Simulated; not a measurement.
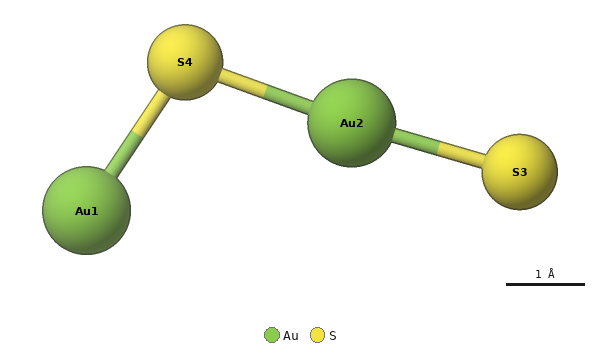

Figure 1. The starting structure (ball-and-stick view, seen on its broad side; atoms are numbered from 1 in the order of the input). Sticks mark near contacts.

## Molecular dynamics, with input and output: Au2S2 (charge −1)

The run: molecular dynamics of Au2S2, charge −1, multiplicity 2. Method and program: UKS BLYP/def2-SVP.

The geometry comes from this level: PBE-D4/def2-SVPD. Figures and captions count atoms from 1; the log counts them from 0 in places.

### Input file
```yaml
crystal:
  periodic: [false, false, false]
  atoms:
    - {symbol: Au, position_ang: [2.398611, -0.671085, -1.080138]}
    - {symbol: Au, position_ang: [-0.790959, 0.174437, 0.356304]}
    - {symbol: S, position_ang: [-2.707713, -0.629941, 1.223590]}
    - {symbol: S, position_ang: [1.100071, 1.126579, -0.499746]}
basis:
  gaussian: {orbitals: def2-SVP}
total_charge: -1
magnetization: {spin_polarized: true, initial_magnetization: 1}
hamiltonian: {xc: {name: BLYP}}
md: {timestep: 2 fs, n_steps: 15, ensemble: nvt_nose_hoover, temperature: 500, initial_velocities: maxwell_boltzmann, seed: 928}
scf: {omitted_lower_state_checks: [starts]}
```

Run on 4 threads of Arm Neoverse V1, 23 GiB of memory available, shared host.

Run as:
```bash
dft run in.yaml --threads 4 --pin off --events-out ev --progress --plain --max-ram 3916MiB
```

### What the program printed
```
Functional definition: BLYP
  name "BLYP"
  cite "Becke, Phys. Rev. A 38, 3098 (1988) doi:10.1103/PhysRevA.38.3098"
  cite "Lee, Yang & Parr, Phys. Rev. B 37, 785 (1988) doi:10.1103/PhysRevB.37.785"
  parameter beta = 0.0042
  parameter a = 0.04918
  parameter b = 0.132
  parameter c = 0.2533
  parameter d = 0.349
  exchange = b88_x(beta = beta)
  correlation = lyp_c(a = a, b = b, c = c, d = d)
these checks for a lower state are left out or cut short: starts
1050 factors; their error is unknown
mean field evaluation 1: about -29045.3192 eV, gradient 3.7e1 eV
mean field evaluation 2: about -28920.2239 eV, gradient 1.1e2 eV
mean field evaluation 4: about -29047.6142 eV, gradient 2.9e1 eV
mean field evaluation 8: about -29053.7028 eV, gradient 3.9e0 eV
mean field evaluation 16: about -29053.8100 eV, gradient 5.4e-3 eV
mean field -29053.80998488 eV, -1067.7078235646 hartree, gradient 1.6e-5 eV, S^2 0.764854; 0 other end points of the search recorded, 0 dependent functions left out
the calculation of the forces begins
reference -29053.81029399 eV, -1067.7078349243 hartree; 36, 35 occupied and 64, 65 virtual orbitals, 1050 factors
md step     0: t =     0.00 fs  T =   500.0 K  F+E_penalty+E_count = -29053.80998488 eV  E_kin = 0.129260 eV  conserved = -29053.68072488 eV  (40 SCF iters)
these checks for a lower state are left out or cut short: starts, cluster_reference, orbital_swaps, neighbouring_geometries, increment
1050 factors; their error is unknown
mean field -29053.80967785 eV, -1067.7078122813 hartree, gradient 2.4e-5 eV, S^2 0.765340; 0 other end points of the search recorded, 0 dependent functions left out
[... from here on the field's lines of each further geometry are left out, up to the last ...]
md step     1: t =     2.00 fs  T =   498.8 K  F+E_penalty+E_count = -29053.80967785 eV  E_kin = 0.128961 eV  conserved = -29053.68071650 eV  (43 SCF iters)
md step     2: t =     4.00 fs  T =   486.0 K  F+E_penalty+E_count = -29053.80633716 eV  E_kin = 0.125646 eV  conserved = -29053.68069200 eV  (42 SCF iters)
md step     3: t =     6.00 fs  T =   462.9 K  F+E_penalty+E_count = -29053.80032667 eV  E_kin = 0.119676 eV  conserved = -29053.68065456 eV  (42 SCF iters)
md step     4: t =     8.00 fs  T =   431.8 K  F+E_penalty+E_count = -29053.79221573 eV  E_kin = 0.111623 eV  conserved = -29053.68060761 eV  (42 SCF iters)
md step     5: t =    10.00 fs  T =   395.3 K  F+E_penalty+E_count = -29053.78272407 eV  E_kin = 0.102204 eV  conserved = -29053.68055559 eV  (42 SCF iters)
md step     6: t =    12.00 fs  T =   356.7 K  F+E_penalty+E_count = -29053.77265349 eV  E_kin = 0.092222 eV  conserved = -29053.68050309 eV  (41 SCF iters)
md step     7: t =    14.00 fs  T =   319.1 K  F+E_penalty+E_count = -29053.76281459 eV  E_kin = 0.082483 eV  conserved = -29053.68045475 eV  (41 SCF iters)
md step     8: t =    16.00 fs  T =   285.2 K  F+E_penalty+E_count = -29053.75395421 eV  E_kin = 0.073732 eV  conserved = -29053.68041470 eV  (41 SCF iters)
md step     9: t =    18.00 fs  T =   257.6 K  F+E_penalty+E_count = -29053.74669122 eV  E_kin = 0.066584 eV  conserved = -29053.68038609 eV  (44 SCF iters)
md step    10: t =    20.00 fs  T =   237.8 K  F+E_penalty+E_count = -29053.74146788 eV  E_kin = 0.061480 eV  conserved = -29053.68037064 eV  (43 SCF iters)
md step    11: t =    22.00 fs  T =   226.9 K  F+E_penalty+E_count = -29053.73852243 eV  E_kin = 0.058660 eV  conserved = -29053.68036856 eV  (41 SCF iters)
md step    12: t =    24.00 fs  T =   225.0 K  F+E_penalty+E_count = -29053.73788540 eV  E_kin = 0.058159 eV  conserved = -29053.68037857 eV  (44 SCF iters)
md step    13: t =    26.00 fs  T =   231.4 K  F+E_penalty+E_count = -29053.73939869 eV  E_kin = 0.059827 eV  conserved = -29053.68039791 eV  (44 SCF iters)
md step    14: t =    28.00 fs  T =   245.1 K  F+E_penalty+E_count = -29053.74275396 eV  E_kin = 0.063366 eV  conserved = -29053.68042340 eV  (44 SCF iters)
the calculation of the forces begins
reference -29053.74785461 eV, -1067.7055403191 hartree; 36, 35 occupied and 64, 65 virtual orbitals, 1050 factors
these checks for a lower state are left out or cut short: starts
1050 factors; their error is unknown
mean field -29053.74754157 eV, -1067.7055288152 hartree, gradient 5.4e-6 eV, S^2 0.772018; 0 other end points of the search recorded, 0 dependent functions left out
the calculation of the forces begins
reference -29053.74785461 eV, -1067.7055403191 hartree; 36, 35 occupied and 64, 65 virtual orbitals, 1050 factors
md step    15: t =    30.00 fs  T =   264.5 K  F+E_penalty+E_count = -29053.74754157 eV  E_kin = 0.068377 eV  conserved = -29053.68045156 eV  (20 SCF iters)
```

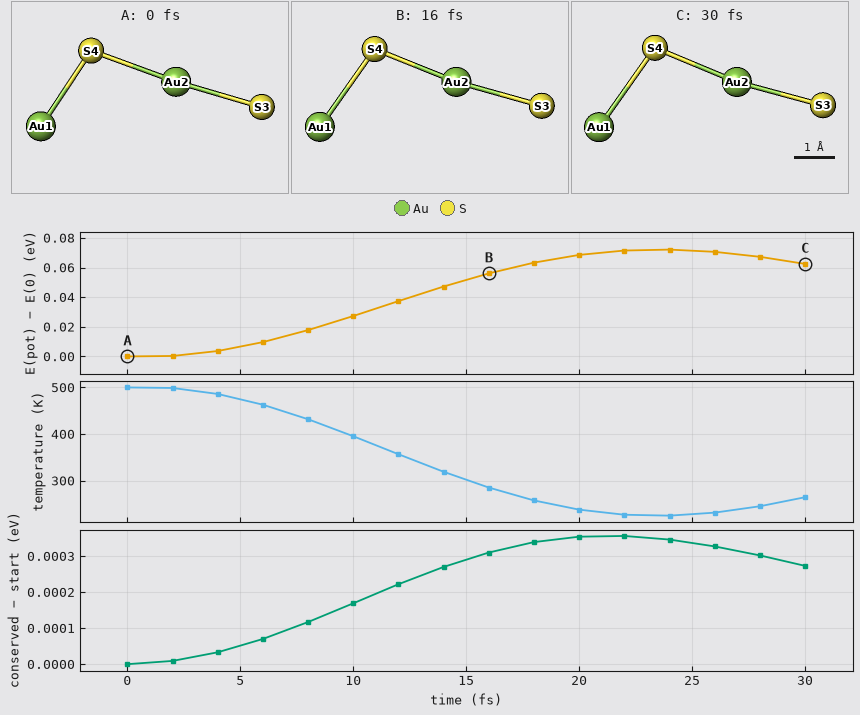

Figure 2. Frames of the molecular dynamics (ball-and-stick, seen on its broad side) above the curves, on which the letters mark them. The trajectory kept here has 16 frames over 30 fs. The temperature starts at 500 K, ranges from 225 to 500 K and averages 247 K over the second half. The potential energy ends 0.062 eV above its first value. The conserved quantity stays within 0.00036 eV. After an unweighted best fit of the last frame on the first, the root-mean-square displacement is 0.06 Å.

```
Total energy: -29053.74785461 eV, -1067.7055403191 hartree
Atom 0 at     2.439725    -0.687127    -1.098275 Å, force    -0.256317     0.550537     0.122264 eV/Å
Atom 1 at    -0.815103     0.172257     0.357461 Å, force    -0.525513     0.034310     0.288003 eV/Å
Atom 2 at    -2.727917    -0.584546     1.262814 Å, force    -0.272606    -0.208887     0.094981 eV/Å
Atom 3 at     1.016021     1.193137    -0.434650 Å, force     1.054436    -0.375960    -0.505248 eV/Å
Dipole moment:     0.751784    -0.124511    -0.348859 e Å
Checks for a lower state left out: starts
```

### Trajectory as extended XYZ (Å, eV, eV/Å), 16 frames, from step=0 to step=15
```
4
Properties=species:S:1:pos:R:3:forces:R:3 step=0 time_fs=0.0 energy=-29053.80998 temperature=500.0
Au    2.3986   -0.6711   -1.0801    0.3627  -0.3314  -0.1626
Au   -0.7910    0.1744    0.3563   -0.1881   0.0081   0.0849
S    -2.7077   -0.6299    1.2236   -0.2288  -0.0984   0.1035
S     1.1001    1.1266   -0.4997    0.0542   0.4217  -0.0257
4
Properties=species:S:1:pos:R:3:forces:R:3 step=1 time_fs=2.0 energy=-29053.80968 temperature=498.8
Au    2.4013   -0.6723   -1.0813    0.2905  -0.2236  -0.1307
Au   -0.7919    0.1744    0.3561   -0.2474  -0.0079   0.1153
S    -2.7058   -0.6252    1.2248   -0.2749  -0.1250   0.1225
S     1.0877    1.1298   -0.4923    0.2319   0.3564  -0.1071
4
Properties=species:S:1:pos:R:3:forces:R:3 step=2 time_fs=4.0 energy=-29053.80634 temperature=486.0
Au    2.4040   -0.6736   -1.0825    0.2213  -0.1217  -0.0998
Au   -0.7929    0.1743    0.3558   -0.3103  -0.0253   0.1470
S    -2.7043   -0.6207    1.2262   -0.3174  -0.1505   0.1399
S     1.0757    1.1334   -0.4850    0.4064   0.2974  -0.1871
4
Properties=species:S:1:pos:R:3:forces:R:3 step=3 time_fs=6.0 energy=-29053.80033 temperature=462.9
Au    2.4068   -0.6749   -1.0837    0.1564  -0.0271  -0.0707
Au   -0.7940    0.1743    0.3557   -0.3748  -0.0436   0.1793
S    -2.7032   -0.6163    1.2278   -0.3554  -0.1742   0.1554
S     1.0641    1.1374   -0.4779    0.5738   0.2448  -0.2639
4
Properties=species:S:1:pos:R:3:forces:R:3 step=4 time_fs=8.0 energy=-29053.79222 temperature=431.8
Au    2.4095   -0.6762   -1.0850    0.0964   0.0596  -0.0436
Au   -0.7951    0.1742    0.3555   -0.4386  -0.0617   0.2110
S    -2.7024   -0.6121    1.2295   -0.3880  -0.1957   0.1684
S     1.0532    1.1417   -0.4711    0.7302   0.1978  -0.3358
4
Properties=species:S:1:pos:R:3:forces:R:3 step=5 time_fs=10.0 energy=-29053.78272 temperature=395.3
Au    2.4124   -0.6775   -1.0862    0.0415   0.1380  -0.0186
Au   -0.7963    0.1741    0.3554   -0.4993  -0.0785   0.2411
S    -2.7022   -0.6082    1.2315   -0.4142  -0.2144   0.1786
S     1.0432    1.1462   -0.4647    0.8720   0.1549  -0.4011
4
Properties=species:S:1:pos:R:3:forces:R:3 step=6 time_fs=12.0 energy=-29053.77265 temperature=356.7
Au    2.4152   -0.6787   -1.0875   -0.0081   0.2083   0.0042
Au   -0.7977    0.1740    0.3553   -0.5542  -0.0927   0.2684
S    -2.7024   -0.6045    1.2336   -0.4335  -0.2301   0.1856
S     1.0342    1.1509   -0.4588    0.9957   0.1145  -0.4582
4
Properties=species:S:1:pos:R:3:forces:R:3 step=7 time_fs=14.0 energy=-29053.76281 temperature=319.1
Au    2.4180   -0.6800   -1.0887   -0.0525   0.2708   0.0247
Au   -0.7991    0.1739    0.3553   -0.6006  -0.1029   0.2920
S    -2.7032   -0.6011    1.2360   -0.4452  -0.2423   0.1893
S     1.0264    1.1558   -0.4535    1.0983   0.0744  -0.5060
4
Properties=species:S:1:pos:R:3:forces:R:3 step=8 time_fs=16.0 energy=-29053.75395 temperature=285.2
Au    2.4208   -0.6811   -1.0899   -0.0919   0.3259   0.0431
Au   -0.8006    0.1737    0.3554   -0.6365  -0.1079   0.3108
S    -2.7045   -0.5980    1.2386   -0.4490  -0.2508   0.1893
S     1.0200    1.1607   -0.4487    1.1775   0.0328  -0.5432
4
Properties=species:S:1:pos:R:3:forces:R:3 step=9 time_fs=18.0 energy=-29053.74669 temperature=257.6
Au    2.4236   -0.6823   -1.0912   -0.1268   0.3744   0.0594
Au   -0.8023    0.1736    0.3555   -0.6599  -0.1067   0.3242
S    -2.7063   -0.5951    1.2414   -0.4449  -0.2556   0.1856
S     1.0150    1.1657   -0.4447    1.2316  -0.0120  -0.5693
4
Properties=species:S:1:pos:R:3:forces:R:3 step=10 time_fs=20.0 energy=-29053.74147 temperature=237.8
Au    2.4264   -0.6833   -1.0924   -0.1573   0.4165   0.0739
Au   -0.8041    0.1734    0.3556   -0.6697  -0.0987   0.3317
S    -2.7087   -0.5926    1.2445   -0.4329  -0.2565   0.1783
S     1.0114    1.1707   -0.4413    1.2599  -0.0613  -0.5840
4
Properties=species:S:1:pos:R:3:forces:R:3 step=11 time_fs=22.0 energy=-29053.73852 temperature=226.9
Au    2.4291   -0.6842   -1.0936   -0.1838   0.4531   0.0866
Au   -0.8061    0.1732    0.3559   -0.6656  -0.0837   0.3333
S    -2.7116   -0.5904    1.2478   -0.4134  -0.2536   0.1675
S     1.0094    1.1756   -0.4386    1.2627  -0.1157  -0.5874
4
Properties=species:S:1:pos:R:3:forces:R:3 step=12 time_fs=24.0 energy=-29053.73788 temperature=225.0
Au    2.4318   -0.6851   -1.0948   -0.2067   0.4843   0.0977
Au   -0.8081    0.1730    0.3562   -0.6478  -0.0620   0.3291
S    -2.7150   -0.5885    1.2513   -0.3868  -0.2472   0.1534
S     1.0088    1.1804   -0.4366    1.2413  -0.1752  -0.5802
4
Properties=species:S:1:pos:R:3:forces:R:3 step=13 time_fs=26.0 energy=-29053.73940 temperature=231.4
Au    2.4345   -0.6859   -1.0960   -0.2263   0.5108   0.1073
Au   -0.8103    0.1727    0.3565   -0.6174  -0.0343   0.3196
S    -2.7189   -0.5869    1.2550   -0.3539  -0.2374   0.1364
S     1.0098    1.1849   -0.4353    1.1975  -0.2392  -0.5633
4
Properties=species:S:1:pos:R:3:forces:R:3 step=14 time_fs=28.0 energy=-29053.74275 temperature=245.1
Au    2.4371   -0.6866   -1.0971   -0.2428   0.5328   0.1154
Au   -0.8127    0.1725    0.3570   -0.5760  -0.0017   0.3056
S    -2.7232   -0.5856    1.2588   -0.3155  -0.2245   0.1168
S     1.0122    1.1892   -0.4346    1.1342  -0.3066  -0.5378
4
Properties=species:S:1:pos:R:3:forces:R:3 step=15 time_fs=30.0 energy=-29053.74754 temperature=264.5
Au    2.4397   -0.6871   -1.0983   -0.2563   0.5505   0.1223
Au   -0.8151    0.1723    0.3575   -0.5255   0.0343   0.2880
S    -2.7279   -0.5845    1.2628   -0.2726  -0.2089   0.0950
S     1.0160    1.1931   -0.4346    1.0544  -0.3760  -0.5052
```

### Summary

```json
{"quantity": "outcome", "value": "finished"}
{"quantity": "mean temperature over the second half", "value": "247 K"}
{"quantity": "trajectory", "value": "15 steps, 30 fs"}
{"quantity": "ensemble", "value": "nvt_nose_hoover"}
{"quantity": "temperature in the input", "value": "500 K"}
{"quantity": "time step", "value": "2 fs"}
{"quantity": "potential energy (last step)", "value": "−29053.7479 eV"}
{"quantity": "⟨S²⟩ (last step)", "value": "0.772"}
{"quantity": "SCF solution under orbital rotations (last step)", "value": "stable"}
{"quantity": "largest force (length of the vector) (last step)", "value": "1.228 eV/Å"}
{"quantity": "wall time", "value": "33 s (CPU time 2.1 min)"}
{"quantity": "peak memory", "value": "0.19 GiB"}
```

So short a trajectory is not equilibrated. The temperature stays far from the 500 K of the thermostat over the second half: the run isn't equilibrated.
